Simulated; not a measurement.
# C₂H₆FNO: one molecule under many settings

Aim: run C₂H₆FNO under a spread of inputs, and see what each costs and gives.

Computed with an electronic-structure code, Gaussian basis. Level: the settings change from run to run.

## Step 1: The molecule

The structure was relaxed beforehand with PBE0-D4 in a triple-zeta def2 set.

SMILES `NC(F)CO`, 11 atoms, charge 0, spin multiplicity 1.

Atoms are counted from 1 here; the program's logs count them from 0.

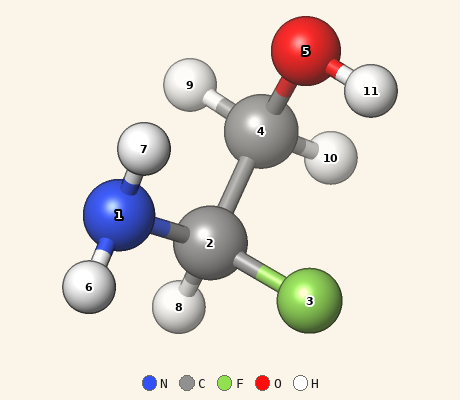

The structure; nitrogen blue, carbon grey, fluorine green, oxygen red, hydrogen white; atoms are numbered from 1 in the order of the file.

## Step 2: BLYP/6-31++G**

Set apart from the defaults: atoms shaken by 0.08 Å, a grid of angular degree 47, the search for lower states set to light.

Contents of in.yaml:

```yaml
crystal:
  periodic: [false, false, false]
  atoms:
    - {symbol: N, position_ang: [-0.279931, 1.090310, 0.810894]}
    - {symbol: C, position_ang: [-0.508989, -0.129308, 0.356967]}
    - {symbol: F, position_ang: [0.105299, -1.160365, 1.352171]}
    - {symbol: C, position_ang: [-0.166213, -0.380794, -0.970103]}
    - {symbol: O, position_ang: [1.384551, -0.115603, -1.119372]}
    - {symbol: H, position_ang: [-0.724436, 1.288197, 1.874907]}
    - {symbol: H, position_ang: [0.564704, 1.441558, 0.756821]}
    - {symbol: H, position_ang: [-1.620564, -0.309453, 0.339205]}
    - {symbol: H, position_ang: [-0.388935, 0.403001, -1.663037]}
    - {symbol: H, position_ang: [-0.190022, -1.222921, -1.355278]}
    - {symbol: H, position_ang: [1.896339, -0.699842, -0.370481]}
basis:
  gaussian: {orbitals: "6-31++G**", final_grid: {core_spheres: 20, valence_spheres: 16, degree: 47}}
hamiltonian: {xc: {name: BLYP}}
scf: {lower_state_search: light}
output: {forces: true}
```

Started as:

```sh
$ dft run in.yaml --threads 4 --pin off --events-out ev --progress --plain --max-ram 10444MiB
```

The program printed:

```text
Functional definition: BLYP
  name "BLYP"
  cite "Becke, Phys. Rev. A 38, 3098 (1988) doi:10.1103/PhysRevA.38.3098"
  cite "Lee, Yang & Parr, Phys. Rev. B 37, 785 (1988) doi:10.1103/PhysRevB.37.785"
  parameter beta = 0.0042
  parameter a = 0.04918
  parameter b = 0.132
  parameter c = 0.2533
  parameter d = 0.349
  exchange = b88_x(beta = beta)
  correlation = lyp_c(a = a, b = b, c = c, d = d)
1272 factors; their error is unknown
mean field evaluation 1: about -8404.9772 eV, gradient 8.7e1 eV
mean field evaluation 2: about -8337.6701 eV, gradient 1.8e2 eV
mean field evaluation 4: about -8420.1130 eV, gradient 2.8e1 eV
mean field evaluation 8: about -8421.5603 eV, gradient 3.4e-1 eV
mean field evaluation 16: about -8421.4978 eV, gradient 2.7e-4 eV
mean field -8421.49780508 eV, -309.4843360406 hartree, gradient 6.6e-6 eV, S^2 0.000000; 0 other end points of the search recorded, 0 dependent functions left out
the calculation of the forces begins
reference -8421.49823656 eV, -309.4843518972 hartree; 21, 21 occupied and 110, 110 virtual orbitals, 1272 factors
Total energy: -8421.49823656 eV, -309.4843518972 hartree
Atom 0 at    -0.279931     1.090310     0.810894 Å, force    -6.642502     1.937961     5.378863 eV/Å
Atom 1 at    -0.508989    -0.129308     0.356967 Å, force    -3.665751    -2.129762     2.542570 eV/Å
Atom 2 at     0.105299    -1.160365     1.352171 Å, force    -0.362485    -0.042687    -1.002504 eV/Å
Atom 3 at    -0.166213    -0.380794    -0.970103 Å, force     6.120468     7.171782    -0.035214 eV/Å
Atom 4 at     1.384551    -0.115603    -1.119372 Å, force     1.278072    -1.644596     2.317960 eV/Å
Atom 5 at    -0.724436     1.288197     1.874907 Å, force     1.496526    -0.649147    -3.655118 eV/Å
Atom 6 at     0.564704     1.441558     0.756821 Å, force     5.924407     2.258630    -0.524695 eV/Å
Atom 7 at    -1.620564    -0.309453     0.339205 Å, force     0.366633    -0.433377     0.950903 eV/Å
Atom 8 at    -0.388935     0.403001    -1.663037 Å, force    -1.342710     0.568155    -0.416857 eV/Å
Atom 9 at    -0.190022    -1.222921    -1.355278 Å, force    -1.418399    -8.627080    -3.316465 eV/Å
Atom 10 at     1.896339    -0.699842    -0.370481 Å, force    -1.754258     1.590122    -2.239443 eV/Å
Dipole moment:    -0.340999     0.207456     0.086533 e Å
```

It took 2.6 s on 4 threads of Arm Neoverse V1, shared host.

Largest force 9.428 eV/Å, dipole 1.96 D.

## Step 3: B97M-V/def2-mTZVPP

Set apart from the defaults: multiplicity 3, density fitting with def2-universal-jkfit, the search for lower states set to light.

Contents of in.yaml:

```yaml
crystal:
  periodic: [false, false, false]
  atoms:
    - {symbol: N, position_ang: [-0.313610, 1.140089, 0.878664]}
    - {symbol: C, position_ang: [-0.555052, -0.155233, 0.406686]}
    - {symbol: F, position_ang: [0.082840, -1.148951, 1.207377]}
    - {symbol: C, position_ang: [-0.014476, -0.348744, -0.993266]}
    - {symbol: O, position_ang: [1.368306, -0.088176, -1.045549]}
    - {symbol: H, position_ang: [-0.585629, 1.268523, 1.841949]}
    - {symbol: H, position_ang: [0.649907, 1.413795, 0.736899]}
    - {symbol: H, position_ang: [-1.620585, -0.394221, 0.460792]}
    - {symbol: H, position_ang: [-0.500551, 0.358157, -1.667468]}
    - {symbol: H, position_ang: [-0.246538, -1.367111, -1.325897]}
    - {symbol: H, position_ang: [1.800889, -0.735128, -0.479487]}
basis:
  gaussian: {orbitals: def2-mTZVPP, fitting: {mean_field: def2-universal-jkfit}}
magnetization: {spin_polarized: true, initial_magnetization: 2}
hamiltonian: {xc: {name: B97M-V}}
scf: {lower_state_search: light}
output: {forces: true}
```

The command is unchanged.

The program printed:

```text
Functional definition: B97M-V
  name "B97M-V"
  cite "Mardirossian & Head-Gordon, J. Chem. Phys. 142, 074111 (2015) doi:10.1063/1.4907719"
  cite "Becke, J. Chem. Phys. 107, 8554 (1997) doi:10.1063/1.475007"
  cite "Vydrov & Van Voorhis, J. Chem. Phys. 133, 244103 (2010) doi:10.1063/1.3521275"
  # Of w^i u^j: cxij and so on, Table III.
  parameter cx00 = 1.000
  parameter cx01 = 1.308
  parameter cx02 = 1.901
  parameter cx10 = 0.416
  parameter cx11 = 3.070
  parameter css00 = 1.000
  parameter css02 = -1.855
  parameter css10 = -5.668
  parameter css32 = -20.497
  parameter css42 = -20.364
  parameter cos00 = 1.000
  parameter cos01 = 1.573
  parameter cos03 = -6.298
  parameter cos10 = 2.535
  parameter cos32 = -6.427
  parameter b = 6.0
  parameter c = 0.01
  gx(w, u) = cx00 + cx01*u + cx02*u^2 + (cx10 + cx11*u)*w
  gss(w, u) = css00 + css02*u^2 + css10*w + (css32*w^3 + css42*w^4)*u^2
  gos(w, u) = cos00 + cos01*u + cos03*u^3 + cos10*w + cos32*w^3*u^2
  exchange = spin_sum(e_x_unif_s*gx(b97_w, b97_u_x))
  correlation = spin_sum(e_c_pw_mod_same_spin*gss(b97_w, b97_u_same))
      + integral(e_c_pw_mod_opposite_spin*gos(b97_w_opposite, b97_u_opposite)) + vv10(b, c)
489 factors; integrals over basis functions are off by at most 1.6e0 eV
mean field evaluation 1: about -8411.0365 eV, gradient 4.4e1 eV
mean field evaluation 2: about -8397.1007 eV, gradient 6.8e1 eV
mean field evaluation 4: about -8418.3469 eV, gradient 1.5e1 eV
mean field evaluation 8: about -8419.6687 eV, gradient 1.9e0 eV
mean field evaluation 16: about -8419.6819 eV, gradient 1.1e-2 eV
mean field evaluation 32: about -8419.5593 eV, gradient 1.3e0 eV
mean field -8419.68186335 eV, -309.4176014128 hartree, gradient 1.7e-5 eV, S^2 2.004439; 6 other end points of the search recorded, 0 dependent functions left out
the calculation of the forces begins
reference -8419.68190990 eV, -309.4176031234 hartree; 22, 20 occupied and 118, 120 virtual orbitals, 489 factors
Total energy: -8419.68190990 eV, -309.4176031234 hartree
Atom 0 at    -0.313610     1.140089     0.878664 Å, force     0.436629    -0.132649     0.084384 eV/Å
Atom 1 at    -0.555052    -0.155233     0.406686 Å, force    -0.298908    -0.959284    -0.347118 eV/Å
Atom 2 at     0.082840    -1.148951     1.207377 Å, force    -0.043795     0.005048     0.293116 eV/Å
Atom 3 at    -0.014476    -0.348744    -0.993266 Å, force    -2.667046     0.888832    -0.406345 eV/Å
Atom 4 at     1.368306    -0.088176    -1.045549 Å, force     0.156575     2.289060    -2.345581 eV/Å
Atom 5 at    -0.585629     1.268523     1.841949 Å, force    -0.755221     0.194254     0.337784 eV/Å
Atom 6 at     0.649907     1.413795     0.736899 Å, force     0.454908     0.232690    -0.286476 eV/Å
Atom 7 at    -1.620585    -0.394221     0.460792 Å, force     0.123081     0.052757     0.266875 eV/Å
Atom 8 at    -0.500551     0.358157    -1.667468 Å, force     0.299252    -0.000846     0.026934 eV/Å
Atom 9 at    -0.246538    -1.367111    -1.325897 Å, force     0.337884    -0.164211     0.305912 eV/Å
Atom 10 at     1.800889    -0.735128    -0.479487 Å, force     1.956641    -2.405650     2.070515 eV/Å
Dipole moment:    -0.300598     0.276590     0.004169 e Å
```

Run time: 12 s. Hardware: 4 threads of Arm Neoverse V1, shared host; peak memory 0.39 GiB.

Largest force 3.729 eV/Å, dipole 1.96 D, ⟨S²⟩ 2.004.

## Step 4: wB97/cc-pVDZ

Edit in.yaml of step 3 so:

```diff
@@ -15,6 +15,4 @@
 basis:
-  gaussian: {orbitals: def2-mTZVPP, fitting: {mean_field: def2-universal-jkfit}}
-magnetization: {spin_polarized: true, initial_magnetization: 2}
-hamiltonian: {xc: {name: B97M-V}}
-scf: {lower_state_search: light}
+  gaussian: {orbitals: cc-pVDZ}
+hamiltonian: {xc: {name: wB97}}
 output: {forces: true}
```

The command is unchanged.

The program printed:

```text
Functional definition: wB97
  name "wB97"
  cite "Chai & Head-Gordon, J. Chem. Phys. 128, 084106 (2008) doi:10.1063/1.2834918"
  cite "Becke, J. Chem. Phys. 107, 8554 (1997) doi:10.1063/1.475007"
  parameter omega = 0.4/bohr
  parameter cx1 = 1.13116
  parameter cx2 = -2.74915
  parameter cx3 = 12.0900
  parameter cx4 = -5.71642
  parameter css1 = -2.55352
  parameter css2 = 11.8926
  parameter css3 = -26.9452
  parameter css4 = 17.0927
  parameter cos1 = 3.99051
  parameter cos2 = -17.0066
  parameter cos3 = 1.07292
  parameter cos4 = 8.88211
  # The coefficients of nought are those of the uniform gas.
  exchange = spin_sum(e_x_unif_sr(omega)*poly(b97_u_x, 1, cx1, cx2, cx3, cx4)) + exact_x_lr(omega)
  correlation = spin_sum(e_c_pw_same_spin*poly(b97_u_same, 1, css1, css2, css3, css4))
      + integral(e_c_pw_opposite_spin*poly(b97_u_opposite, 1, cos1, cos2, cos3, cos4))
1177 factors; their error is unknown
354 factors; integrals over basis functions are off by at most 1.5e-5 eV
mean field evaluation 1: about -8420.7805 eV, gradient 4.7e1 eV
mean field evaluation 2: about -8422.1403 eV, gradient 4.1e1 eV
mean field evaluation 4: about -8424.8218 eV, gradient 1.7e0 eV
mean field evaluation 8: about -8424.8291 eV, gradient 3.2e-2 eV
mean field evaluation 16: about -8424.7713 eV, gradient 1.2e-4 eV
mean field -8424.77132308 eV, -309.6046356083 hartree, gradient 2.4e-5 eV, S^2 0.000000; 0 other end points of the search recorded, 0 dependent functions left out
the calculation of the forces begins
reference -8424.77131530 eV, -309.6046353223 hartree; 21, 21 occupied and 79, 79 virtual orbitals, 1177 factors
Total energy: -8424.77131530 eV, -309.6046353223 hartree
Atom 0 at    -0.313610     1.140089     0.878664 Å, force    -0.284524     0.325385    -0.267514 eV/Å
Atom 1 at    -0.555052    -0.155233     0.406686 Å, force     0.116940    -0.095760    -0.007996 eV/Å
Atom 2 at     0.082840    -1.148951     1.207377 Å, force     0.196174    -0.164875     0.087559 eV/Å
Atom 3 at    -0.014476    -0.348744    -0.993266 Å, force     0.114284    -0.023557     0.154418 eV/Å
Atom 4 at     1.368306    -0.088176    -1.045549 Å, force     0.146269     0.320753    -0.154469 eV/Å
Atom 5 at    -0.585629     1.268523     1.841949 Å, force    -0.014911    -0.007481     0.320307 eV/Å
Atom 6 at     0.649907     1.413795     0.736899 Å, force     0.335531    -0.003243    -0.025392 eV/Å
Atom 7 at    -1.620585    -0.394221     0.460792 Å, force    -0.368894    -0.052683     0.002480 eV/Å
Atom 8 at    -0.500551     0.358157    -1.667468 Å, force    -0.146596     0.228421    -0.214145 eV/Å
Atom 9 at    -0.246538    -1.367111    -1.325897 Å, force    -0.102717    -0.322803    -0.109716 eV/Å
Atom 10 at     1.800889    -0.735128    -0.479487 Å, force     0.008444    -0.204156     0.214466 eV/Å
Dipole moment:    -0.115167    -0.008856     0.114066 e Å
```

It took 2.5 s on 4 threads of Arm Neoverse V1, shared host.

Largest force 0.508 eV/Å, dipole 0.78 D.

## Step 5: MP2/def2-TZVPP

Set apart from the defaults: multiplicity 3, atoms shaken by 0.15 Å, high accuracy.

Contents of in.yaml:

```yaml
crystal:
  periodic: [false, false, false]
  atoms:
    - {symbol: N, position_ang: [-0.120564, 1.441115, 0.879963]}
    - {symbol: C, position_ang: [-0.391889, -0.177350, 0.389975]}
    - {symbol: F, position_ang: [0.074120, -1.200462, 1.448024]}
    - {symbol: C, position_ang: [0.123650, -0.363316, -1.292978]}
    - {symbol: O, position_ang: [1.730933, -0.477307, -1.252278]}
    - {symbol: H, position_ang: [-0.841477, 1.173104, 1.870054]}
    - {symbol: H, position_ang: [0.695423, 1.439628, 0.711741]}
    - {symbol: H, position_ang: [-1.828073, -0.396456, 0.663684]}
    - {symbol: H, position_ang: [-0.654084, 0.365179, -1.731045]}
    - {symbol: H, position_ang: [-0.240587, -1.341426, -1.238960]}
    - {symbol: H, position_ang: [1.737092, -0.760543, -0.697668]}
basis:
  gaussian: {orbitals: def2-TZVPP}
magnetization: {spin_polarized: true, initial_magnetization: 2}
hamiltonian: {xc: {name: HF}}
correlation: {method: mp2}
accuracy: high
output: {forces: true}
```

The command is unchanged.

The program printed:

```text
Functional definition: HF
  name "HF"
  cite "Fock, Z. Phys. 61, 126 (1930) doi:10.1007/BF01340294"
  parent pbe
  exchange = exact_x
  correlation = 0
4297 factors; integrals over basis functions are off by at most 4.1e-8 eV
mean field evaluation 1: about -8351.5386 eV, gradient 4.6e1 eV
mean field evaluation 2: about -8351.5435 eV, gradient 4.6e1 eV
mean field evaluation 4: about -8360.5979 eV, gradient 6.5e0 eV
mean field evaluation 8: about -8361.2801 eV, gradient 1.1e0 eV
mean field evaluation 16: about -8362.5421 eV, gradient 2.0e-2 eV
mean field evaluation 32: about -8361.1552 eV, gradient 7.0e0 eV
mean field evaluation 64: about -8363.5526 eV, gradient 2.7e-1 eV
mean field -8363.55315396 eV, -307.3549093880 hartree, gradient 8.5e-8 eV, S^2 2.041559; 8 other end points of the search recorded, 0 dependent functions left out
5 core orbitals not correlated: weight in the atoms' cores, before any rotation towards them, 1.000 or more for the frozen orbitals, at most 0.000 for the correlated occupied ones
reference -8363.55315396 eV, -307.3549093880 hartree; 17, 15 occupied and 217, 219 virtual orbitals, 4297 factors
second order -28.01317059 eV of doubles, -0.00000000 eV of singles
the calculation of the forces begins
Total energy: -8391.56632455 eV, -308.3843744193 hartree
Atom 0 at    -0.120564     1.441115     0.879963 Å, force   -13.022084    -5.904117     1.869603 eV/Å
Atom 1 at    -0.391889    -0.177350     0.389975 Å, force    -3.008341     0.466798     1.030425 eV/Å
Atom 2 at     0.074120    -1.200462     1.448024 Å, force     0.001519     3.156653    -3.181562 eV/Å
Atom 3 at     0.123650    -0.363316    -1.292978 Å, force     0.871007     0.670658     5.476433 eV/Å
Atom 4 at     1.730933    -0.477307    -1.252278 Å, force    -5.513553    31.954976   -60.948897 eV/Å
Atom 5 at    -0.841477     1.173104     1.870054 Å, force    -2.557275     0.475380     1.927571 eV/Å
Atom 6 at     0.695423     1.439628     0.711741 Å, force    15.217794     1.338969    -3.951936 eV/Å
Atom 7 at    -1.828073    -0.396456     0.663684 Å, force     4.286910     1.239753    -0.968762 eV/Å
Atom 8 at    -0.654084     0.365179    -1.731045 Å, force     2.553386    -0.689152    -0.193044 eV/Å
Atom 9 at    -0.240587    -1.341426    -1.238960 Å, force    -0.308174    -1.748039    -1.389186 eV/Å
Atom 10 at     1.737092    -0.760543    -0.697668 Å, force     1.478812   -30.961878    60.329355 eV/Å
Dipole moment:    -0.022026     0.026862    -0.583173 e Å
```

Wall time 85 s (4 threads of Arm Neoverse V1, shared host); peak memory 2 GiB.

Largest force 69.038 eV/Å, dipole 2.81 D, ⟨S²⟩ 2.042.

## Step 6: RPBE/aug-cc-pVDZ

This run has multiplicity 3, restricted open-shell orbitals, high accuracy.

Contents of in.yaml:

```yaml
crystal:
  periodic: [false, false, false]
  atoms:
    - {symbol: N, position_ang: [-0.313610, 1.140089, 0.878664]}
    - {symbol: C, position_ang: [-0.555052, -0.155233, 0.406686]}
    - {symbol: F, position_ang: [0.082840, -1.148951, 1.207377]}
    - {symbol: C, position_ang: [-0.014476, -0.348744, -0.993266]}
    - {symbol: O, position_ang: [1.368306, -0.088176, -1.045549]}
    - {symbol: H, position_ang: [-0.585629, 1.268523, 1.841949]}
    - {symbol: H, position_ang: [0.649907, 1.413795, 0.736899]}
    - {symbol: H, position_ang: [-1.620585, -0.394221, 0.460792]}
    - {symbol: H, position_ang: [-0.500551, 0.358157, -1.667468]}
    - {symbol: H, position_ang: [-0.246538, -1.367111, -1.325897]}
    - {symbol: H, position_ang: [1.800889, -0.735128, -0.479487]}
basis:
  gaussian: {orbitals: aug-cc-pVDZ}
magnetization: {spin_polarized: false, initial_magnetization: 2}
hamiltonian: {xc: {name: RPBE}}
accuracy: high
```

Launched as before.

The program printed:

```text
Functional definition: RPBE
  name "RPBE"
  cite "Hammer, Hansen & Nørskov, Phys. Rev. B 59, 7413 (1999) doi:10.1103/PhysRevB.59.7413"
  cite "Perdew, Burke & Ernzerhof, Phys. Rev. Lett. 77, 3865 (1996) doi:10.1103/PhysRevLett.77.3865"
  parameter kappa = 0.804
  parameter beta = 0.06672455060314922
  exchange = rpbe_x(kappa = kappa, mu = beta*pi^2/3)
  correlation = pbe_c(beta = beta)
3416 factors; integrals over basis functions are off by at most 3.4e-9 eV
mean field evaluation 1: about -8399.7348 eV, gradient 8.9e1 eV
mean field evaluation 2: about -8399.7276 eV, gradient 8.9e1 eV
mean field evaluation 4: about -8413.5127 eV, gradient 5.1e1 eV
mean field evaluation 8: about -8418.3892 eV, gradient 2.5e1 eV
mean field evaluation 16: about -8420.4379 eV, gradient 5.4e-1 eV
mean field evaluation 32: about -8418.9003 eV, gradient 1.2e1 eV
mean field evaluation 64: about -8418.3658 eV, gradient 5.7e0 eV
mean field evaluation 96: about -8419.9791 eV, gradient 2.1e0 eV
mean field evaluation 128: about -8405.6035 eV, gradient 7.0e1 eV
mean field evaluation 160: about -8420.1591 eV, gradient 3.3e0 eV
mean field evaluation 192: about -8420.2549 eV, gradient 4.8e0 eV
mean field evaluation 224: about -8420.3716 eV, gradient 2.1e0 eV
mean field -8420.75887447 eV, -309.4571808414 hartree, gradient 1.9e-8 eV, S^2 2.000000; 18 other end points of the search recorded, 0 dependent functions left out
reference -8420.75887838 eV, -309.4571809853 hartree; 22, 20 occupied and 147, 149 virtual orbitals, 3416 factors
Total energy: -8420.75887838 eV, -309.4571809853 hartree
```

It took 40 s on 4 threads of Arm Neoverse V1, shared host; peak memory 0.98 GiB.

## Step 7: RPBE/def2-mTZVP

This run has D3(BJ) dispersion, high accuracy.

Edit in.yaml of step 6 so:

```diff
@@ -15,5 +15,4 @@
 basis:
-  gaussian: {orbitals: aug-cc-pVDZ}
-magnetization: {spin_polarized: false, initial_magnetization: 2}
-hamiltonian: {xc: {name: RPBE}}
+  gaussian: {orbitals: def2-mTZVP}
+hamiltonian: {xc: {name: RPBE}, dispersion: d3bj}
 accuracy: high
```

Launched as before.

The program printed:

```text
Functional definition: RPBE
  name "RPBE"
  cite "Hammer, Hansen & Nørskov, Phys. Rev. B 59, 7413 (1999) doi:10.1103/PhysRevB.59.7413"
  cite "Perdew, Burke & Ernzerhof, Phys. Rev. Lett. 77, 3865 (1996) doi:10.1103/PhysRevLett.77.3865"
  parameter kappa = 0.804
  parameter beta = 0.06672455060314922
  exchange = rpbe_x(kappa = kappa, mu = beta*pi^2/3)
  correlation = pbe_c(beta = beta)
2486 factors; integrals over basis functions are off by at most 3.9e-9 eV
mean field evaluation 1: about -8416.4886 eV, gradient 7.9e1 eV
mean field evaluation 2: about -8389.9337 eV, gradient 1.3e2 eV
mean field evaluation 4: about -8428.0948 eV, gradient 1.1e1 eV
mean field evaluation 8: about -8428.2893 eV, gradient 7.9e-1 eV
mean field evaluation 16: about -8428.2904 eV, gradient 4.1e-5 eV
mean field -8428.29042426 eV, -309.7339601910 hartree, gradient 6.4e-8 eV, S^2 0.000000; 0 other end points of the search recorded, 0 dependent functions left out
reference -8428.29042795 eV, -309.7339603268 hartree; 21, 21 occupied and 97, 97 virtual orbitals, 2486 factors
Total energy: -8429.16520411 eV, -309.7661077575 hartree
```

Wall time 2.9 s (4 threads of Arm Neoverse V1, shared host); peak memory 0.36 GiB.

[end of part 1 of 2]
